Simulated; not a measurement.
# SiGe₂H (doublet): from Hartree-Fock to the top rungs, cc-pVDZ

How much of the correlation energy of SiGe₂H (doublet) does each wave-function method recover here?

Program: an electronic-structure code, Gaussian basis. Level of theory: cc-pVDZ, core rule «outside noble gas», up to 33 orbitals frozen. These are calculated values, not measurements.

To be run: UHF; CCSD(T) on ROHF; CCSD(T) on UHF; BCCD(T) on ROHF; CISD; CCSDT(Q) on ROHF; CCSDT(Q) on UHF; CASSCF and MRCISD+Q, 9 electrons in 9 orbitals; CASSCF and NEVPT2, 9 electrons in 9 orbitals.

28 further runs of the same task are left out: 19 that didn't finish, 9 set aside as unsound or not needed.

### Step 1. The system

The geometry is a PBE0/def2-TZVP stationary point (not a proven minimum) of the parent state, kept for this charge and spin. No spin-orbit coupling is included. The filled d shell of Ge may be among the frozen orbitals whatever the setting's name suggests; the logs give the count.

4 atoms, charge 0, spin multiplicity 2.

Atoms are counted from 1 here; the program's logs count them from 0.

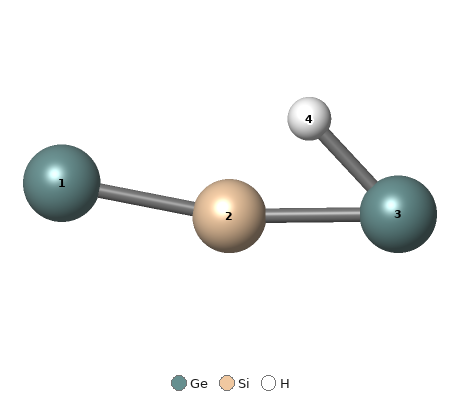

The geometry (germanium teal, silicon light orange, hydrogen white); atoms are numbered from 1 in the order of the file.

In the tables R marks a restricted open-shell determinant and U an unrestricted one; 'frontier' is the active space of 9 electrons in 9 orbitals; energies count from the table's Hartree-Fock row.

### Step 2. UHF

in.yaml

```yaml
crystal:
  periodic: [false, false, false]
  atoms:
    - {symbol: Ge, position_ang: [-0.000016, -0.231006, 2.569331]}
    - {symbol: Si, position_ang: [0.000003, -0.477135, 0.238112]}
    - {symbol: Ge, position_ang: [-0.000017, -0.246797, -2.068221]}
    - {symbol: H, position_ang: [0.000031, 0.954938, -0.739221]}
basis:
  gaussian: {orbitals: cc-pVDZ}
magnetization: {spin_polarized: true, initial_magnetization: 1}
hamiltonian: {xc: hf}
output: {orbitals: {seedname: orbitals}}
```

Started as:

```console
> dft run in.yaml --threads 1 --pin off --events-out ev --progress --plain --max-ram 2393MiB
```

Standard output:

```text
Functional definition: HF
  name "HF"
  cite "Fock, Z. Phys. 61, 126 (1930) doi:10.1007/BF01340294"
  parent pbe
  exchange = exact_x
  correlation = 0
886 factors; integrals over basis functions are off by at most 1.3e-3 eV
mean field evaluation 1: about -120819.8207 eV, gradient 7.5e0 eV
mean field evaluation 2: about -120819.8266 eV, gradient 7.5e0 eV
mean field evaluation 4: about -120820.8356 eV, gradient 1.8e0 eV
mean field evaluation 8: about -120820.9810 eV, gradient 4.2e-1 eV
mean field evaluation 16: about -120821.3087 eV, gradient 8.3e-5 eV
mean field evaluation 32: about -120821.3087 eV, gradient 2.1e-3 eV
mean field evaluation 64: about -120821.2143 eV, gradient 5.0e-1 eV
mean field evaluation 96: about -120821.2668 eV, gradient 3.8e-1 eV
mean field evaluation 128: about -120820.4681 eV, gradient 3.7e0 eV
mean field evaluation 160: about -120821.1073 eV, gradient 8.9e-1 eV
mean field evaluation 192: about -120821.1576 eV, gradient 3.0e-1 eV
mean field evaluation 224: about -120820.4348 eV, gradient 7.4e-1 eV
mean field evaluation 256: about -120820.5673 eV, gradient 2.3e0 eV
mean field evaluation 288: about -120820.9507 eV, gradient 4.3e-3 eV
mean field -120821.30873641 eV, -4440.1012004387 hartree, gradient 3.2e-5 eV, S^2 1.475371; 9 other end points of the search recorded, 0 dependent functions left out
reference -120821.30873641 eV, -4440.1012004387 hartree; 40, 39 occupied and 37, 38 virtual orbitals, 886 factors
Total energy: -120821.30873641 eV, -4440.1012004387 hartree
```

It took 30 s on 1 thread of Arm Neoverse V1, shared host.

From the report: ⟨S²⟩ of the determinant 1.475 (pure doublet: 0.75). The determinant is far from a pure spin state, so its energy mixes those of several spin states (harmless only where they are near-degenerate, as at dissociation).

### Step 3. CCSD(T) on ROHF

in.yaml, as its differences from that of step 2:

```diff
@@ -9,4 +9,3 @@
   gaussian: {orbitals: cc-pVDZ}
-magnetization: {spin_polarized: true, initial_magnetization: 1}
-hamiltonian: {xc: hf}
-output: {orbitals: {seedname: orbitals}}
+magnetization: {spin_polarized: false, initial_magnetization: 1}
+correlation: {method: ccsd_t, electrons: outside_noble_gas}
```

The command is unchanged.

Standard output:

```text
Functional definition: HF
  name "HF"
  cite "Fock, Z. Phys. 61, 126 (1930) doi:10.1007/BF01340294"
  parent pbe
  exchange = exact_x
  correlation = 0
886 factors; integrals over basis functions are off by at most 1.3e-3 eV
mean field evaluation 1: about -120819.8266 eV, gradient 9.7e0 eV
mean field evaluation 2: about -120819.8324 eV, gradient 9.7e0 eV
mean field evaluation 4: about -120820.7917 eV, gradient 2.0e0 eV
mean field evaluation 8: about -120820.8654 eV, gradient 1.1e-1 eV
mean field evaluation 16: about -120820.8519 eV, gradient 6.0e-1 eV
mean field evaluation 32: about -120818.7298 eV, gradient 4.2e0 eV
mean field evaluation 64: about -120812.5974 eV, gradient 1.9e1 eV
mean field evaluation 96: about -120814.6786 eV, gradient 2.9e0 eV
mean field evaluation 128: about -120818.2277 eV, gradient 1.4e0 eV
mean field evaluation 160: about -120817.6370 eV, gradient 1.4e-1 eV
mean field evaluation 192: about -120815.8450 eV, gradient 1.1e0 eV
mean field evaluation 224: about -120817.1327 eV, gradient 1.8e0 eV
mean field evaluation 256: about -120816.1950 eV, gradient 6.6e-1 eV
mean field evaluation 288: about -120814.8511 eV, gradient 7.0e0 eV
mean field evaluation 320: about -120819.5986 eV, gradient 2.7e-4 eV
mean field evaluation 352: about -120819.2135 eV, gradient 3.0e0 eV
mean field evaluation 384: about -120818.6684 eV, gradient 3.2e0 eV
mean field evaluation 416: about -120817.0900 eV, gradient 2.7e-3 eV
mean field evaluation 448: about -120820.2582 eV, gradient 7.3e-2 eV
mean field evaluation 480: about -120818.2093 eV, gradient 4.8e-2 eV
mean field -120820.86570631 eV, -4440.0849193828 hartree, gradient 2.7e-6 eV, S^2 0.750000; 12 other end points of the search recorded, 0 dependent functions left out
mean field evaluation 512: about -120821.2368 eV, gradient 1.3e0 eV
mean field evaluation 544: about -120821.1776 eV, gradient 1.5e-3 eV
mean field evaluation 576: about -120820.9507 eV, gradient 4.3e-5 eV
mean field evaluation 608: about -120820.3754 eV, gradient 4.7e0 eV
mean field evaluation 640: about -120820.9743 eV, gradient 9.4e-4 eV
mean field evaluation 672: about -120820.9883 eV, gradient 3.7e-1 eV
determinant -120820.86570631 eV, -4440.0849193828 hartree, with singles and doubles -120828.50132443 eV, -4440.3655231729 hartree
determinant -120820.37480701 eV, -4440.0668791662 hartree, with singles and doubles -120828.03357367 eV, -4440.3483336495 hartree
determinant -120820.25834740 eV, -4440.0625993544 hartree, with singles and doubles -120828.04490044 eV, -4440.3487499007 hartree
determinant -120819.59861646 eV, -4440.0383546898 hartree, with singles and doubles -120827.10581656 eV, -4440.3142392047 hartree
determinant -120818.21654321 eV, -4439.9875644343 hartree, with singles and doubles -120826.30850890 eV, -4440.2849386887 hartree
determinant -120818.07206062 eV, -4439.9822547972 hartree, with singles and doubles -120825.81141306 eV, -4440.2666707535 hartree
determinant -120817.63754756 eV, -4439.9662867367 hartree, with singles and doubles -120825.64897132 eV, -4440.2607011298 hartree
determinant -120820.86570631 eV, -4440.0849193828 hartree, with singles and doubles -120828.50375578 eV, -4440.3656125236 hartree
determinant -120820.37480701 eV, -4440.0668791662 hartree, with singles and doubles -120828.04736922 eV, -4440.3488406269 hartree
determinant -120820.25834740 eV, -4440.0625993544 hartree, with singles and doubles -120828.04659815 eV, -4440.3488122906 hartree
determinant -120820.72041449 eV, -4440.0795800069 hartree, with singles and doubles -120828.48991082 eV, -4440.3651037306 hartree
determinant -120820.72041449 eV, -4440.0795800069 hartree, with singles and doubles -120828.49270700 eV, -4440.3652064882 hartree
unrestricted determinant -120821.30873641 eV, -4440.1012004388 hartree, S^2 1.4754
33 core orbitals not correlated: weight in the atoms' cores, before any rotation towards them, 1.000 or more for the frozen orbitals, at most 0.000 for the correlated occupied ones
reference -120820.86570631 eV, -4440.0849193828 hartree; 7, 6 occupied and 37, 38 virtual orbitals, 886 factors
second order -6.60902337 eV of doubles, -0.05013938 eV of singles
cycle   1  -7.63804951 eV  change   -4.2e-8 eV  update   3.1e-6
perturbative correction -0.51260715 eV, -0.0188379652 hartree
Total energy: -120829.01636297 eV, -4440.3844504903 hartree
```

It took 87 s on 1 thread of Arm Neoverse V1, shared host.

From the report: correlation -8.1507 eV; T1 0.040; largest double amplitude 0.13.

### Step 4. CCSD(T) on UHF

in.yaml, as its differences from that of step 3:

```diff
@@ -9,3 +9,3 @@
   gaussian: {orbitals: cc-pVDZ}
-magnetization: {spin_polarized: false, initial_magnetization: 1}
+magnetization: {spin_polarized: true, initial_magnetization: 1}
 correlation: {method: ccsd_t, electrons: outside_noble_gas}
```

Launched as before.

Standard output:

```text
Functional definition: HF
  name "HF"
  cite "Fock, Z. Phys. 61, 126 (1930) doi:10.1007/BF01340294"
  parent pbe
  exchange = exact_x
  correlation = 0
886 factors; integrals over basis functions are off by at most 1.3e-3 eV
mean field evaluation 1: about -120819.8207 eV, gradient 7.5e0 eV
mean field evaluation 2: about -120819.8266 eV, gradient 7.5e0 eV
mean field evaluation 4: about -120820.8356 eV, gradient 1.8e0 eV
mean field evaluation 8: about -120820.9810 eV, gradient 4.2e-1 eV
mean field evaluation 16: about -120821.3087 eV, gradient 8.3e-5 eV
mean field evaluation 32: about -120821.3087 eV, gradient 2.3e-6 eV
mean field evaluation 64: about -120820.9507 eV, gradient 1.7e-3 eV
mean field evaluation 96: about -120821.1391 eV, gradient 9.1e-1 eV
mean field evaluation 128: about -120820.6592 eV, gradient 2.0e-2 eV
mean field evaluation 160: about -120820.6592 eV, gradient 4.6e-4 eV
mean field evaluation 192: about -120820.8152 eV, gradient 9.2e-1 eV
mean field evaluation 224: about -120820.9201 eV, gradient 1.9e-1 eV
mean field evaluation 256: about -120819.6684 eV, gradient 8.7e-2 eV
mean field evaluation 288: about -120821.1739 eV, gradient 1.5e-1 eV
mean field evaluation 320: about -120820.3474 eV, gradient 5.3e0 eV
mean field evaluation 352: about -120821.1775 eV, gradient 6.4e-2 eV
mean field evaluation 384: about -120820.3293 eV, gradient 6.9e-2 eV
mean field evaluation 416: about -120820.3319 eV, gradient 1.4e-1 eV
mean field evaluation 448: about -120819.6820 eV, gradient 6.0e-2 eV
mean field evaluation 480: about -120820.3521 eV, gradient 9.9e-2 eV
mean field evaluation 512: about -120820.6592 eV, gradient 7.4e-3 eV
mean field evaluation 544: about -120819.0276 eV, gradient 6.6e0 eV
mean field evaluation 576: about -120819.6829 eV, gradient 5.8e-2 eV
mean field evaluation 608: about -120819.4435 eV, gradient 6.3e-1 eV
mean field evaluation 640: about -120817.1368 eV, gradient 8.5e0 eV
mean field evaluation 672: about -120820.9439 eV, gradient 3.8e-2 eV
mean field -120821.30873641 eV, -4440.1012004388 hartree, gradient 2.5e-6 eV, S^2 1.475374; 25 other end points of the search recorded, 0 dependent functions left out
determinant -120821.30873641 eV, -4440.1012004388 hartree, with singles and doubles -120828.48756274 eV, -4440.3650174402 hartree
determinant -120821.17760255 eV, -4440.0963813583 hartree, with singles and doubles -120828.39754877 eV, -4440.3617094879 hartree
determinant -120820.97431790 eV, -4440.0889107851 hartree, with singles and doubles -120828.03226150 eV, -4440.3482854284 hartree
determinant -120820.65918166 eV, -4440.0773297418 hartree, with singles and doubles -120827.50232291 eV, -4440.3288105444 hartree
determinant -120820.35383044 eV, -4440.0661082913 hartree, with singles and doubles -120827.72301319 eV, -4440.3369207624 hartree
determinant -120819.82684435 eV, -4440.0467419100 hartree, with singles and doubles -120826.89900634 eV, -4440.3066390694 hartree
determinant -120819.68324264 eV, -4440.0414646442 hartree, with singles and doubles -120827.05043055 eV, -4440.3122038064 hartree
determinant -120819.66754187 eV, -4440.0408876519 hartree, with singles and doubles -120827.10172875 eV, -4440.3140889805 hartree
determinant -120819.42297572 eV, -4440.0319000115 hartree, with singles and doubles -120826.61548430 eV, -4440.2962198266 hartree
determinant -120821.30873641 eV, -4440.1012004388 hartree, with singles and doubles -120828.51688408 eV, -4440.3660949796 hartree
determinant -120821.17760255 eV, -4440.0963813583 hartree, with singles and doubles -120828.45262889 eV, -4440.3637336449 hartree
determinant -120820.97431790 eV, -4440.0889107851 hartree, with singles and doubles -120828.07160351 eV, -4440.3497312205 hartree
determinant -120820.95073927 eV, -4440.0880442864 hartree, with singles and doubles -120828.50091857 eV, -4440.3655082580 hartree
determinant -120820.95073927 eV, -4440.0880442864 hartree, with singles and doubles -120828.50524593 eV, -4440.3656672855 hartree
33 core orbitals not correlated: weight in the atoms' cores, before any rotation towards them, 1.000 or more for the frozen orbitals, at most 0.000 for the correlated occupied ones
reference -120821.30873641 eV, -4440.1012004388 hartree; 7, 6 occupied and 37, 38 virtual orbitals, 886 factors
second order -5.90953275 eV of doubles, -0.00000000 eV of singles
cycle   1  -7.20814671 eV  change    9.6e-7 eV  update   2.9e-6
perturbative correction -0.44845684 eV, -0.0164804849 hartree
Total energy: -120828.96533996 eV, -4440.3825754293 hartree
```

Wall time 2.1 min (1 thread of Arm Neoverse V1, shared host).

From the report: ⟨S²⟩ of the determinant 1.475 (pure doublet: 0.75); correlation -7.6566 eV; T1 0.072; largest double amplitude 0.10. The determinant is far from a pure spin state, so its energy mixes those of several spin states (harmless only where they are near-degenerate, as at dissociation).

### Step 5. BCCD(T) on ROHF

in.yaml, as its differences from that of step 4:

```diff
@@ -9,3 +9,3 @@
   gaussian: {orbitals: cc-pVDZ}
-magnetization: {spin_polarized: true, initial_magnetization: 1}
-correlation: {method: ccsd_t, electrons: outside_noble_gas}
+magnetization: {spin_polarized: false, initial_magnetization: 1}
+correlation: {method: bccd_t, electrons: outside_noble_gas}
```

Launched as before.

Standard output:

```text
Functional definition: HF
  name "HF"
  cite "Fock, Z. Phys. 61, 126 (1930) doi:10.1007/BF01340294"
  parent pbe
  exchange = exact_x
  correlation = 0
886 factors; integrals over basis functions are off by at most 1.3e-3 eV
mean field evaluation 1: about -120819.8266 eV, gradient 9.7e0 eV
mean field evaluation 2: about -120819.8324 eV, gradient 9.7e0 eV
mean field evaluation 4: about -120820.7917 eV, gradient 2.0e0 eV
mean field evaluation 8: about -120820.8654 eV, gradient 1.1e-1 eV
mean field evaluation 16: about -120820.8519 eV, gradient 6.0e-1 eV
mean field evaluation 32: about -120818.7298 eV, gradient 4.2e0 eV
mean field evaluation 64: about -120812.5974 eV, gradient 1.9e1 eV
mean field evaluation 96: about -120814.6786 eV, gradient 2.9e0 eV
mean field evaluation 128: about -120818.2277 eV, gradient 1.4e0 eV
mean field evaluation 160: about -120817.6370 eV, gradient 1.4e-1 eV
mean field evaluation 192: about -120815.8450 eV, gradient 1.1e0 eV
mean field evaluation 224: about -120817.1327 eV, gradient 1.8e0 eV
mean field evaluation 256: about -120816.1950 eV, gradient 6.6e-1 eV
mean field evaluation 288: about -120814.8511 eV, gradient 7.0e0 eV
mean field evaluation 320: about -120819.5986 eV, gradient 2.7e-4 eV
mean field evaluation 352: about -120819.2135 eV, gradient 3.0e0 eV
mean field evaluation 384: about -120818.6684 eV, gradient 3.2e0 eV
mean field evaluation 416: about -120817.0900 eV, gradient 2.7e-3 eV
mean field evaluation 448: about -120820.2582 eV, gradient 7.3e-2 eV
mean field evaluation 480: about -120818.2093 eV, gradient 4.8e-2 eV
mean field -120820.86570631 eV, -4440.0849193828 hartree, gradient 2.7e-6 eV, S^2 0.750000; 12 other end points of the search recorded, 0 dependent functions left out
mean field evaluation 512: about -120821.2368 eV, gradient 1.3e0 eV
mean field evaluation 544: about -120821.1776 eV, gradient 1.5e-3 eV
mean field evaluation 576: about -120820.9507 eV, gradient 4.3e-5 eV
mean field evaluation 608: about -120820.3754 eV, gradient 4.7e0 eV
mean field evaluation 640: about -120820.9743 eV, gradient 9.4e-4 eV
mean field evaluation 672: about -120820.9883 eV, gradient 3.7e-1 eV
determinant -120820.86570631 eV, -4440.0849193828 hartree, with singles and doubles -120828.50132443 eV, -4440.3655231729 hartree
determinant -120820.37480701 eV, -4440.0668791662 hartree, with singles and doubles -120828.03357367 eV, -4440.3483336495 hartree
determinant -120820.25834740 eV, -4440.0625993544 hartree, with singles and doubles -120828.04490044 eV, -4440.3487499007 hartree
determinant -120819.59861646 eV, -4440.0383546898 hartree, with singles and doubles -120827.10581656 eV, -4440.3142392047 hartree
determinant -120818.21654321 eV, -4439.9875644343 hartree, with singles and doubles -120826.30850890 eV, -4440.2849386887 hartree
determinant -120818.07206062 eV, -4439.9822547972 hartree, with singles and doubles -120825.81141306 eV, -4440.2666707535 hartree
determinant -120817.63754756 eV, -4439.9662867367 hartree, with singles and doubles -120825.64897132 eV, -4440.2607011298 hartree
determinant -120820.86570631 eV, -4440.0849193828 hartree, with singles and doubles -120828.50375578 eV, -4440.3656125236 hartree
determinant -120820.37480701 eV, -4440.0668791662 hartree, with singles and doubles -120828.04736922 eV, -4440.3488406269 hartree
determinant -120820.25834740 eV, -4440.0625993544 hartree, with singles and doubles -120828.04659815 eV, -4440.3488122906 hartree
determinant -120820.72041449 eV, -4440.0795800069 hartree, with singles and doubles -120828.48991082 eV, -4440.3651037306 hartree
determinant -120820.72041449 eV, -4440.0795800069 hartree, with singles and doubles -120828.49270700 eV, -4440.3652064882 hartree
unrestricted determinant -120821.30873641 eV, -4440.1012004388 hartree, S^2 1.4754
33 core orbitals not correlated: weight in the atoms' cores, before any rotation towards them, 1.000 or more for the frozen orbitals, at most 0.000 for the correlated occupied ones
reference -120820.86570631 eV, -4440.0849193828 hartree; 7, 6 occupied and 37, 38 virtual orbitals, 886 factors
second order -6.60902337 eV of doubles, -0.05013938 eV of singles
cycle   1  -7.59522862 eV  change    4.3e-2 eV  update   1.8e-2
cycle   2  -7.61128262 eV  change   -1.6e-2 eV  update   7.7e-3
cycle   3  -7.60911269 eV  change    2.2e-3 eV  update   5.3e-3
cycle   4  -7.60643246 eV  change    2.7e-3 eV  update   4.6e-3
cycle   5  -7.60830478 eV  change   -1.9e-3 eV  update   4.0e-3
cycle   6  -7.61251051 eV  change   -4.2e-3 eV  update   3.1e-3
cycle   7  -7.61136873 eV  change    1.1e-3 eV  update   1.8e-3
cycle   8  -7.61139186 eV  change   -2.3e-5 eV  update   1.0e-3
cycle   9  -7.61125369 eV  change    1.4e-4 eV  update   5.8e-4
cycle  10  -7.61185348 eV  change   -6.0e-4 eV  update   3.1e-4
cycle  11  -7.61166879 eV  change    1.8e-4 eV  update   1.5e-4
cycle  12  -7.61178119 eV  change   -1.1e-4 eV  update   7.3e-5
cycle  13  -7.61176280 eV  change    1.8e-5 eV  update   3.6e-5
cycle  14  -7.61177288 eV  change   -1.0e-5 eV  update   1.6e-5
cycle  15  -7.61176716 eV  change    5.7e-6 eV  update   8.2e-6
perturbative correction -0.53949244 eV, -0.0198259815 hartree
Total energy: -120829.01696592 eV, -4440.3844726481 hartree
```

Run time: 85 s. Hardware: 1 thread of Arm Neoverse V1, shared host.

From the report: correlation -8.1513 eV; largest double amplitude 0.12.

### Step 6. CISD

in.yaml, as its differences from that of step 5:

```diff
@@ -10,2 +10,2 @@
 magnetization: {spin_polarized: false, initial_magnetization: 1}
-correlation: {method: bccd_t, electrons: outside_noble_gas}
+correlation: {active_space: {ras: {orbitals: [6, 1, 37], electrons: 13, max_holes: 2, max_particles: 2}, fixed_orbitals: true}}
```

Same command.

Standard output:

```text
Functional definition: HF
  name "HF"
  cite "Fock, Z. Phys. 61, 126 (1930) doi:10.1007/BF01340294"
  parent pbe
  exchange = exact_x
  correlation = 0
886 factors; integrals over basis functions are off by at most 1.3e-3 eV
mean field evaluation 1: about -120819.8266 eV, gradient 9.7e0 eV
mean field evaluation 2: about -120819.8324 eV, gradient 9.7e0 eV
mean field evaluation 4: about -120820.7917 eV, gradient 2.0e0 eV
mean field evaluation 8: about -120820.8654 eV, gradient 1.1e-1 eV
mean field evaluation 16: about -120820.5465 eV, gradient 1.9e0 eV
mean field evaluation 32: about -120820.2193 eV, gradient 3.7e0 eV
mean field -120820.86570631 eV, -4440.0849193828 hartree, gradient 2.7e-6 eV, S^2 0.750000; 8 other end points of the search recorded, 0 dependent functions left out
reference -120820.86570631 eV, -4440.0849193828 hartree; 40, 39 occupied and 37, 38 virtual orbitals, 886 factors
state -120827.48187494 eV, -4440.3280590952 hartree
Total energy: -120827.48187494 eV, -4440.3280590952 hartree
```

It took 19 s on 1 thread of Arm Neoverse V1, shared host.

From the report: 128,582 determinants.

(Continued in part 2 of 2.)
